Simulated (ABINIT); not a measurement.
# SnSe2 (P-3m1): bands and cutoff in G0W0 with ABINIT, part 2 of 2

Wanted: a converged G0W0 gap of SnSe2 (P-3m1), or an estimate of the limit.

ABINIT 10.8.3; PBE and many-body steps on it, plane waves. Known limits of the many-body steps: not at the basis limit; no spin-orbit coupling; coarse k mesh.

So far. Step 3 (Screening, 3×3×2 mesh, 135 bands, screening to 93.3 eV): Local fields lower ε∞ by 12 %. On a Γ-centred mesh this coarse the value itself is usually too large, while a short band sum pulls it down. Step 4 (135 bands, 93.3 eV): The gap on the mesh goes from 1.10 eV to 1.66 eV, a correction of +0.56 eV.

## Step 6: 187 bands, 123.5 eV

This step: G0W0 on PBE, plane waves, norm-conserving pseudopotentials.

The input, run.abi:

```
acell 3*1.0 Angstrom
rprim 
  3.810999999987 0.000000000003 0.000000000000
  -1.905499999996 3.300422813810 0.000000000000
  0.000000000000 0.000000000000 6.136000000000
ntypat 2
znucl 50 34
natom 3
typat 1 2 2
xred 
  0.000000000000 0.000000000000 0.000000000000
  0.333333333333 0.666666666667 0.249000000000
  0.666666666667 0.333333333333 0.751000000000
pp_dirpath "pseudos"
pseudos "Sn.upf, Se.upf"
ecut 48
ngkpt 3 3 2
nshiftk 1
shiftk 0 0 0
kptopt 1
chksymbreak 0
istwfk *1
occopt 1
irdwfk 1
optdriver 4
nband 187
gwcalctyp 0
ecutsigx 48
symsigma 1
nkptgw 2
kptgw 
  0.0000000000 0.0000000000 0.0000000000
  0.0000000000 0.0000000000 0.5000000000
bdgw 
  33 37
  34 37
ecuteps 4.54
irdscr 1
ppmodel 1
indata_prefix "in"
outdata_prefix "out"
tmpdata_prefix "tmp"
```

Started as:

```console
> OMP_NUM_THREADS=1 mpirun -n 8 abinit run.abi > log
```

Numbers of over 12 decimals in the logs are rounded to 6 here.

The program printed:

```text
.Version 10.8.3 of ABINIT. v10.8.2 released Aug 2026.

 Symmetries : space group P-3 m 1 (#164); Bravais hP (primitive hexag.)
[... echo of the input left out ...]
== DATASET  1 ==================================================================
-   mpi_nproc: 8, omp_nthreads: 1 (-1 if OMP is not activated)

--- !DatasetInfo
iteration_state: {dtset: 1, }
dimensions: {natom: 3, nkpt: 6, mband: 187, nsppol: 1, nspinor: 1, nspden: 1, mpw: 8305, }
cutoff_energies: {ecut:  48.0, pawecutdg:  -1.0, }
electrons: {nelect:   7.00000000E+01, charge:   0.00000000E+00, occopt:   1.00000000E+00, tsmear:   1.00000000E-02, }

 SIGMA: Calculation of the GW corrections

 Based on a program developped by R.W. Godby, V. Olevano, G. Onida, and L. Reining.
 Incorporated in ABINIT by V. Olevano, G.-M. Rignanese, and M. Torrent.
.Using double precision arithmetic ; gwpc =  8

[... cell and pseudopotentials left out ...]
--------------------------------------------------------------------------------

 ==== K-mesh for the wavefunctions ====
 Number of points in the irreducible wedge :     6
[... list of points left out ...]
 Together with 12 symmetry operations and time-reversal symmetry
 yields    18 points in the full Brillouin Zone.

 ==== Q-mesh for screening function ====
 Number of points in the irreducible wedge :     6
[... list of points left out ...]
 Together with 12 symmetry operations and time-reversal symmetry
 yields    18 points in the full Brillouin Zone.

 vcoul_init : cutoff-mode = AUXILIARY_FUNCTION
 q-points for optical limit:   1
     1)      0.000010    0.000020    0.000030
 setmesh: FFT mesh size selected  =    40x   40x   75
          total number of points  =       120000

 Number of electrons calculated from density =   70.0000; Expected =   70.0000
[...]
number of omega for Sigma on real axis              0
 max omega for Sigma on real axis  [eV]           0.00
 zcut for avoiding poles [eV]                     0.10

 EPSILON^-1 parameters (SCR file):
 dimension of the eps^-1 matrix on file            245
 dimension of the eps^-1 matrix used               245
 number of plane-waves for wavefunctions          8305
 number of bands                                   187
 number of q-points in IBZ                           6
 number of frequencies                               2
 number of real frequencies                          1
 number of imag frequencies                          1

 matrix elements of self-energy operator (all in [eV])

 Perturbative Calculation

--- !SelfEnergy_ee
iteration_state: {dtset: 1, }
kpoint     : [   0.000,    0.000,    0.000, ]
spin       : 1
KS_gap     :    1.100
QP_gap     :    1.687
Delta_QP_KS:    0.587
data: !SigmaeeData |
     Band     E0 <VxcDFT>   SigX SigC(E0)      Z dSigC/dE  Sig(E)    E-E0       E
       33   5.249 -14.622 -16.811   1.856   0.788  -0.269 -14.885  -0.263   4.987
       34   5.249 -14.622 -16.811   1.856   0.788  -0.269 -14.885  -0.263   4.987
       35   5.637 -14.683 -16.739   1.725   0.792  -0.263 -14.945  -0.262   5.375
[...]
--- !SelfEnergy_ee
iteration_state: {dtset: 1, }
kpoint     : [   0.000,    0.000,    0.500, ]
spin       : 1
KS_gap     :    2.690
QP_gap     :    3.413
Delta_QP_KS:    0.722
data: !SigmaeeData |
     Band     E0 <VxcDFT>   SigX SigC(E0)      Z dSigC/dE  Sig(E)    E-E0       E
[...]
36   8.093 -14.652 -10.441  -3.620   0.801  -0.249 -14.178   0.473   8.566
       37   8.570 -11.761  -7.309  -4.211   0.815  -0.227 -11.565   0.197   8.767

== END DATASET(S) ==============================================================
================================================================================

 -outvars: echo values of variables after computation  --------
           etotal      0.0000000000E+00
            nband         187
             nkpt           6
          spgroup         164
 [... the other variables as echoed above ...]

 Calculation completed.
```

Run time: 6.8 s. Hardware: 8 MPI ranks of Arm Neoverse V2, shared host; peak memory 1.7 GiB; 53 s of CPU time.

Numbers from this step:

| Quantity | Value |
| --- | --- |
| G0W0 gap on the points computed | 1.687 eV |
| starting gap on the mesh | 1.100 eV |
| k of the valence top | 0, 0, 0 |
| k of the conduction bottom | 0, 0, 0 |
| Z at the valence top | 0.792 |
| Z at the conduction bottom | 0.809 |
| least direct G0W0 gap on the computed points | 1.687 eV |

Against G0W0 in ABINIT (3×3×2 mesh, 135 bands, screening to 93.3 eV, Godby-Needs plasmon pole), the gap moves by +0.026 eV.

## Step 7: Screening, 3×3×2 mesh, 269 bands, screening to 164.9 eV

This step: RPA screening on PBE, plane waves, norm-conserving pseudopotentials.

Changes to run.abi since step 6:

```diff
@@ -24,17 +24,8 @@
 irdwfk 1
-optdriver 4
-nband 187
-gwcalctyp 0
-ecutsigx 48
-symsigma 1
-nkptgw 2
-kptgw 
-  0.0000000000 0.0000000000 0.0000000000
-  0.0000000000 0.0000000000 0.5000000000
-bdgw 
-  33 37
-  34 37
-ecuteps 4.54
-irdscr 1
-ppmodel 1
+optdriver 3
+nband 269
+ecuteps 6.06
+inclvkb 2
+awtr 1
+symchi 1
 indata_prefix "in"
```

The program printed:

```text
.Version 10.8.3 of ABINIT. v10.8.2 released Aug 2026.

 Symmetries : space group P-3 m 1 (#164); Bravais hP (primitive hexag.)
[... echo of the input left out ...]
== DATASET  1 ==================================================================
-   mpi_nproc: 8, omp_nthreads: 1 (-1 if OMP is not activated)

--- !DatasetInfo
iteration_state: {dtset: 1, }
dimensions: {natom: 3, nkpt: 6, mband: 269, nsppol: 1, nspinor: 1, nspden: 1, mpw: 8305, }
cutoff_energies: {ecut:  48.0, pawecutdg:  -1.0, }
[...]
--------------------------------------------------------------------------------
[... chi0 elements left out ...]
 For q-point:  0.000010 0.000020 0.000030
  dielectric constant =  19.5735
  dielectric constant without local fields =  22.2876

  Average fulfillment of the sum rule on Im[epsilon] for q-point    1 :     55.20  [%]
[... wings left out ...]
  q-point number  2        q = ( 0.333333, 0.000000, 0.000000) [r.l.u.]
--------------------------------------------------------------------------------
[... chi0 elements left out ...]
  Average fulfillment of the sum rule on Im[epsilon] for q-point    2 :     57.93  [%]

 [... 4 further q-points ...]
```

It took 78 s on 8 MPI ranks; peak memory 2.9 GiB.

This step gave:

| Property | Result |
| --- | --- |
| ε∞ with local fields, on this mesh, along the program's q direction | 19.57 |
| the same without local fields | 22.29 |
| plasma frequency | 35.36 eV |
| plane waves in the screening matrix | 373 |

## Step 8: 269 bands, 164.9 eV

This step: G0W0 on PBE, plane waves, norm-conserving pseudopotentials.

Changes to run.abi since step 7:

```diff
@@ -24,8 +24,17 @@
 irdwfk 1
-optdriver 3
+optdriver 4
 nband 269
+gwcalctyp 0
+ecutsigx 48
+symsigma 1
+nkptgw 2
+kptgw 
+  0.0000000000 0.0000000000 0.0000000000
+  0.0000000000 0.0000000000 0.5000000000
+bdgw 
+  33 37
+  34 37
 ecuteps 6.06
-inclvkb 2
-awtr 1
-symchi 1
+irdscr 1
+ppmodel 1
 indata_prefix "in"
```

The program printed:

```text
.Version 10.8.3 of ABINIT. v10.8.2 released Aug 2026.

 Symmetries : space group P-3 m 1 (#164); Bravais hP (primitive hexag.)
[... echo of the input left out ...]
== DATASET  1 ==================================================================
-   mpi_nproc: 8, omp_nthreads: 1 (-1 if OMP is not activated)

--- !DatasetInfo
iteration_state: {dtset: 1, }
dimensions: {natom: 3, nkpt: 6, mband: 269, nsppol: 1, nspinor: 1, nspden: 1, mpw: 8305, }
cutoff_energies: {ecut:  48.0, pawecutdg:  -1.0, }
[...]
Band     E0 <VxcDFT>   SigX SigC(E0)      Z dSigC/dE  Sig(E)    E-E0       E
[...]
36   8.093 -14.652 -10.441  -3.797   0.801  -0.248 -14.320   0.332   8.425
       37   8.570 -11.761  -7.309  -4.324   0.814  -0.229 -11.657   0.105   8.675

== END DATASET(S) ==============================================================
================================================================================

 -outvars: echo values of variables after computation  --------
           etotal      0.0000000000E+00
            nband         269
             nkpt           6
          spgroup         164
 [... the other variables as echoed above ...]

 Calculation completed.
```

It took 14 s on 8 MPI ranks; peak memory 2.2 GiB; 1.9 min of CPU time.

This step gave:

| Item | Value |
| --- | --- |
| G0W0 gap on the points computed | 1.699 eV |
| starting gap on the mesh | 1.100 eV |
| k of the valence top | 0, 0, 0 |
| k of the conduction bottom | 0, 0, 0 |
| least direct G0W0 gap on the computed points | 1.699 eV |

Against G0W0 in ABINIT (3×3×2 mesh, 187 bands, screening to 123.5 eV, Godby-Needs plasmon pole), the gap moves by +0.012 eV.

## Step 9: Screening, 3×3×2 mesh, 382 bands, screening to 214.4 eV

This step: RPA screening on PBE, plane waves, norm-conserving pseudopotentials.

Changes to run.abi since step 8:

```diff
@@ -24,17 +24,8 @@
 irdwfk 1
-optdriver 4
-nband 269
-gwcalctyp 0
-ecutsigx 48
-symsigma 1
-nkptgw 2
-kptgw 
-  0.0000000000 0.0000000000 0.0000000000
-  0.0000000000 0.0000000000 0.5000000000
-bdgw 
-  33 37
-  34 37
-ecuteps 6.06
-irdscr 1
-ppmodel 1
+optdriver 3
+nband 382
+ecuteps 7.88
+inclvkb 2
+awtr 1
+symchi 1
 indata_prefix "in"
```

The program printed:

```text
.Version 10.8.3 of ABINIT. v10.8.2 released Aug 2026.

 Symmetries : space group P-3 m 1 (#164); Bravais hP (primitive hexag.)
[... echo of the input left out ...]
== DATASET  1 ==================================================================
-   mpi_nproc: 8, omp_nthreads: 1 (-1 if OMP is not activated)

--- !DatasetInfo
iteration_state: {dtset: 1, }
dimensions: {natom: 3, nkpt: 6, mband: 382, nsppol: 1, nspinor: 1, nspden: 1, mpw: 8305, }
cutoff_energies: {ecut:  48.0, pawecutdg:  -1.0, }
[...]
--------------------------------------------------------------------------------
[... chi0 elements left out ...]
 For q-point:  0.000010 0.000020 0.000030
  dielectric constant =  19.5792
  dielectric constant without local fields =  22.2917

  Average fulfillment of the sum rule on Im[epsilon] for q-point    1 :     65.00  [%]
[... wings left out ...]
  q-point number  2        q = ( 0.333333, 0.000000, 0.000000) [r.l.u.]
--------------------------------------------------------------------------------
[... chi0 elements left out ...]
  Average fulfillment of the sum rule on Im[epsilon] for q-point    2 :     67.76  [%]

 [... 4 further q-points ...]
```

Elapsed: 2.7 min, on 8 MPI ranks; peak memory 3.6 GiB.

Numbers from this step:

```yaml
eps_infinity_with_local_fields_on_this_mesh_along_the_program_s_q_direction: 19.58
the_same_without_local_fields: 22.29
plasma_frequency: 35.36 eV
plane_waves_in_the_screening_matrix: 549
```

## Step 10: 382 bands, 214.4 eV

This step: G0W0 on PBE, plane waves, norm-conserving pseudopotentials.

Changes to run.abi since step 9:

```diff
@@ -24,8 +24,17 @@
 irdwfk 1
-optdriver 3
+optdriver 4
 nband 382
+gwcalctyp 0
+ecutsigx 48
+symsigma 1
+nkptgw 2
+kptgw 
+  0.0000000000 0.0000000000 0.0000000000
+  0.0000000000 0.0000000000 0.5000000000
+bdgw 
+  33 37
+  34 37
 ecuteps 7.88
-inclvkb 2
-awtr 1
-symchi 1
+irdscr 1
+ppmodel 1
 indata_prefix "in"
```

The program printed:

```text
.Version 10.8.3 of ABINIT. v10.8.2 released Aug 2026.

 Symmetries : space group P-3 m 1 (#164); Bravais hP (primitive hexag.)
[... echo of the input left out ...]
== DATASET  1 ==================================================================
-   mpi_nproc: 8, omp_nthreads: 1 (-1 if OMP is not activated)

--- !DatasetInfo
iteration_state: {dtset: 1, }
dimensions: {natom: 3, nkpt: 6, mband: 382, nsppol: 1, nspinor: 1, nspden: 1, mpw: 8305, }
cutoff_energies: {ecut:  48.0, pawecutdg:  -1.0, }
[...]
Band     E0 <VxcDFT>   SigX SigC(E0)      Z dSigC/dE  Sig(E)    E-E0       E
[...]
36   8.093 -14.652 -10.441  -3.915   0.801  -0.249 -14.415   0.237   8.330
       37   8.570 -11.761  -7.309  -4.407   0.815  -0.228 -11.724   0.037   8.607

== END DATASET(S) ==============================================================
================================================================================

 -outvars: echo values of variables after computation  --------
           etotal      0.0000000000E+00
            nband         382
             nkpt           6
          spgroup         164
 [... the other variables as echoed above ...]

 Calculation completed.
```

Run time: 35 s. Hardware: 8 MPI ranks; peak memory 3.3 GiB; 4.6 min of CPU time.

This step gave:

| Quantity | Value |
| --- | --- |
| G0W0 gap on the points computed | 1.705 eV |
| starting gap on the mesh | 1.100 eV |
| k of the valence top | 0, 0, 0 |
| k of the conduction bottom | 0, 0, 0 |
| least direct G0W0 gap on the computed points | 1.705 eV |

Against G0W0 in ABINIT (3×3×2 mesh, 269 bands, screening to 164.9 eV, Godby-Needs plasmon pole), the gap moves by +0.006 eV.

## Step 11: Screening, 3×3×2 mesh, 539 bands, screening to 274.8 eV

This step: RPA screening on PBE, plane waves, norm-conserving pseudopotentials.

Changes to run.abi since step 10:

```diff
@@ -24,17 +24,8 @@
 irdwfk 1
-optdriver 4
-nband 382
-gwcalctyp 0
-ecutsigx 48
-symsigma 1
-nkptgw 2
-kptgw 
-  0.0000000000 0.0000000000 0.0000000000
-  0.0000000000 0.0000000000 0.5000000000
-bdgw 
-  33 37
-  34 37
-ecuteps 7.88
-irdscr 1
-ppmodel 1
+optdriver 3
+nband 539
+ecuteps 10.1
+inclvkb 2
+awtr 1
+symchi 1
 indata_prefix "in"
```

The program printed:

```text
.Version 10.8.3 of ABINIT. v10.8.2 released Aug 2026.

 Symmetries : space group P-3 m 1 (#164); Bravais hP (primitive hexag.)
[... echo of the input left out ...]
== DATASET  1 ==================================================================
-   mpi_nproc: 8, omp_nthreads: 1 (-1 if OMP is not activated)

--- !DatasetInfo
iteration_state: {dtset: 1, }
dimensions: {natom: 3, nkpt: 6, mband: 539, nsppol: 1, nspinor: 1, nspden: 1, mpw: 8305, }
cutoff_energies: {ecut:  48.0, pawecutdg:  -1.0, }
[...]
--------------------------------------------------------------------------------
[... chi0 elements left out ...]
 For q-point:  0.000010 0.000020 0.000030
  dielectric constant =  19.5797
  dielectric constant without local fields =  22.2945

  Average fulfillment of the sum rule on Im[epsilon] for q-point    1 :     75.23  [%]
[... wings left out ...]
  q-point number  2        q = ( 0.333333, 0.000000, 0.000000) [r.l.u.]
--------------------------------------------------------------------------------
[... chi0 elements left out ...]
  Average fulfillment of the sum rule on Im[epsilon] for q-point    2 :     77.88  [%]

 [... 4 further q-points ...]
```

It took 5.9 min on 8 MPI ranks; peak memory 5.1 GiB.

Numbers from this step:

* ε∞ with local fields, on this mesh, along the program's q direction: 19.58
* the same without local fields: 22.29
* plasma frequency: 35.36 eV
* plane waves in the screening matrix: 785

## Step 12: 539 bands, 274.8 eV

This step: G0W0 on PBE, plane waves, norm-conserving pseudopotentials.

Changes to run.abi since step 11:

```diff
@@ -24,8 +24,17 @@
 irdwfk 1
-optdriver 3
+optdriver 4
 nband 539
+gwcalctyp 0
+ecutsigx 48
+symsigma 1
+nkptgw 2
+kptgw 
+  0.0000000000 0.0000000000 0.0000000000
+  0.0000000000 0.0000000000 0.5000000000
+bdgw 
+  33 37
+  34 37
 ecuteps 10.1
-inclvkb 2
-awtr 1
-symchi 1
+irdscr 1
+ppmodel 1
 indata_prefix "in"
```

The program printed:

```text
.Version 10.8.3 of ABINIT. v10.8.2 released Aug 2026.

 Symmetries : space group P-3 m 1 (#164); Bravais hP (primitive hexag.)
[... echo of the input left out ...]
== DATASET  1 ==================================================================
-   mpi_nproc: 8, omp_nthreads: 1 (-1 if OMP is not activated)

--- !DatasetInfo
iteration_state: {dtset: 1, }
dimensions: {natom: 3, nkpt: 6, mband: 539, nsppol: 1, nspinor: 1, nspden: 1, mpw: 8305, }
cutoff_energies: {ecut:  48.0, pawecutdg:  -1.0, }
[...]
Band     E0 <VxcDFT>   SigX SigC(E0)      Z dSigC/dE  Sig(E)    E-E0       E
[...]
36   8.093 -14.652 -10.441  -4.005   0.802  -0.248 -14.486   0.166   8.259
       37   8.570 -11.761  -7.309  -4.462   0.815  -0.228 -11.769  -0.007   8.563

== END DATASET(S) ==============================================================
================================================================================

 -outvars: echo values of variables after computation  --------
           etotal      0.0000000000E+00
            nband         539
             nkpt           6
          spgroup         164
 [... the other variables as echoed above ...]

 Calculation completed.
```

Run time: 94 s. Hardware: 8 MPI ranks; peak memory 5.5 GiB; 12 min of CPU time.

Numbers from this step:

| Quantity | Value |
| --- | --- |
| G0W0 gap on the points computed | 1.708 eV |
| starting gap on the mesh | 1.100 eV |
| k of the valence top | 0, 0, 0 |
| k of the conduction bottom | 0, 0, 0 |
| least direct G0W0 gap on the computed points | 1.708 eV |

Against G0W0 in ABINIT (3×3×2 mesh, 382 bands, screening to 214.4 eV, Godby-Needs plasmon pole), the gap moves by +0.003 eV.

## Step 13: Side by side

Times are wall times on 8 MPI ranks of Arm Neoverse V2, shared host, good to a factor of about two. A run's time includes the screening step that it read.

```csv
run,mesh,bands,screening cutoff (eV),DFT gap (eV),gap on the mesh (eV),direct (eV),ε∞ used,time
"135 bands, 93.3 eV",3×3×2,135,93.3,1.100,1.661,1.661,19.55,28 s
"187 bands, 123.5 eV",3×3×2,187,123.5,1.100,1.687,1.687,19.56,44 s
"269 bands, 164.9 eV",3×3×2,269,164.9,1.100,1.699,1.699,19.57,92 s
"382 bands, 214.4 eV",3×3×2,382,214.4,1.100,1.705,1.705,19.58,3.3 min
"539 bands, 274.8 eV",3×3×2,539,274.8,1.100,1.708,1.708,19.58,7.5 min
```

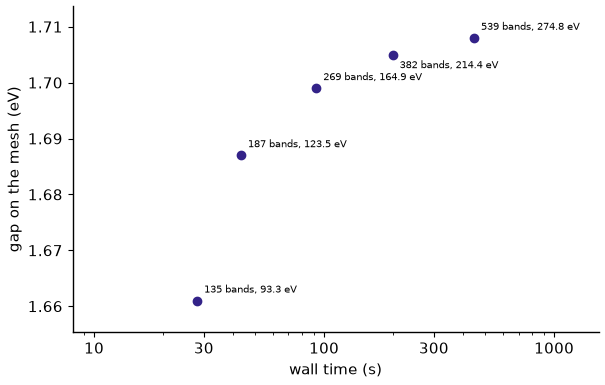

Result against wall time.

## Step 14: Results

```json
{
 "135 bands, 93.3 eV": "1.661 eV",
 "187 bands, 123.5 eV": "1.687 eV",
 "269 bands, 164.9 eV": "1.699 eV",
 "382 bands, 214.4 eV": "1.705 eV",
 "539 bands, 274.8 eV": "1.708 eV",
 "known limits": "not at the basis limit; no spin-orbit coupling; coarse k mesh"
}
```

What this shows: From the first rung to the last the gap moves by +0.05 eV for 16 times the time. In the G0W0 runs levels were corrected at 2 k points alone, so a gap called «on the mesh» is the least over those, and an edge elsewhere would be missed. A denser mesh or path gives a starting gap of 0.75 eV: the GW mesh misses a band edge, so its gaps are not the fundamental one. The 3×3×2 mesh is coarse for this cell, which bears on the long-range parts of exchange and screening. The many-body steps are scalar-relativistic: spin-orbit coupling is not in them.

[Paths, hosts, dates, memory and timing lines, banners, echoed tables and standing remarks are left out of the program output.]

[Logs are printed without paths, hosts, clocks, repeated set-up lines and the standing remarks that a program may print on its own settings, such as how far it seeks lower states.]

[Runs of the session that timed out or met a known fault of the program may be left out.]

[Hosts, paths, dates, database ids (printed as entryN), source tags and the programs' standing remarks are cut or masked in the printed files.]

[G0W0 gaps are taken among the corrected bands and points alone; a level outside them can change the order at an edge.]

[Where the unnamed code stands beside ABINIT at settings called matched, ABINIT's density can come from a denser mesh and the files from another edition; pairs whose starting gaps differed by over 0.03 eV were left out, so agreement reads better than it is.]
